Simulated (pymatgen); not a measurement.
# What a change of the lattice constants does to the lines of V₆Si₅

V₆Si₅ (space group Immm, No. 71); a = 4.934 Å, b = 8.048 Å and c = 14.890 Å (computed by DFT). Kinematic patterns for X-rays of 0.3542 Å, computed for this cell and for copies with all axes scaled by −1.0 % and +2.0 %.

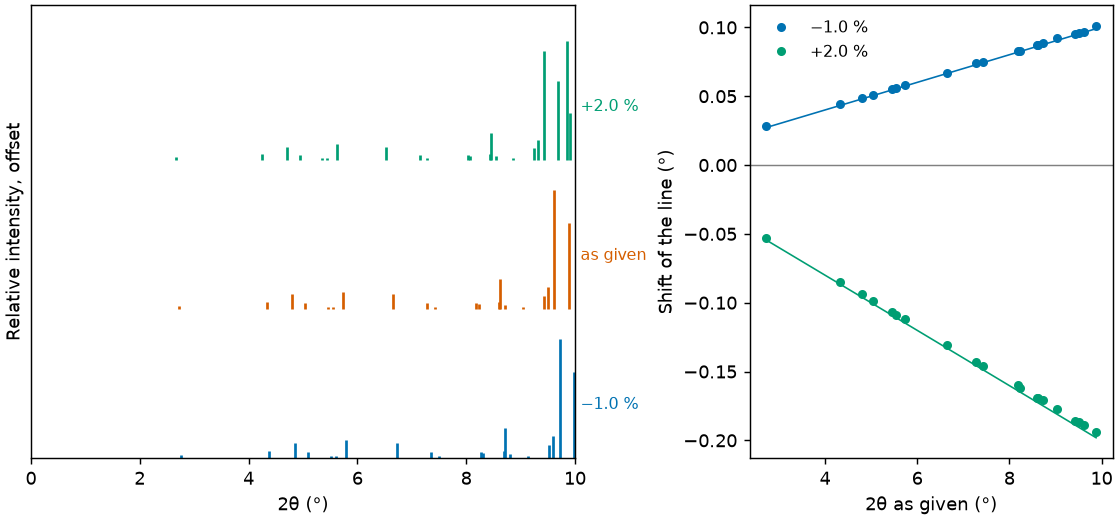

When every axis grows by 2.0 %, (002) at 2.73° moves by −0.05° and (204) at 9.88° by −0.19°. Differentiating Bragg's law gives Δ(2θ) = −2 tan θ · Δd/d (the curves on the right), so the same strain shifts lines at high angles most. That's why lattice constants are best taken from them. The structure is taken as given: this run doesn't tell whether it is the form that the compound takes at room conditions.

Wall times of the underlying runs (pymatgen, X-ray powder pattern, V6Si5): 3 runs, 1.4 s each, on 1 thread of Arm Neoverse V1, shared host.
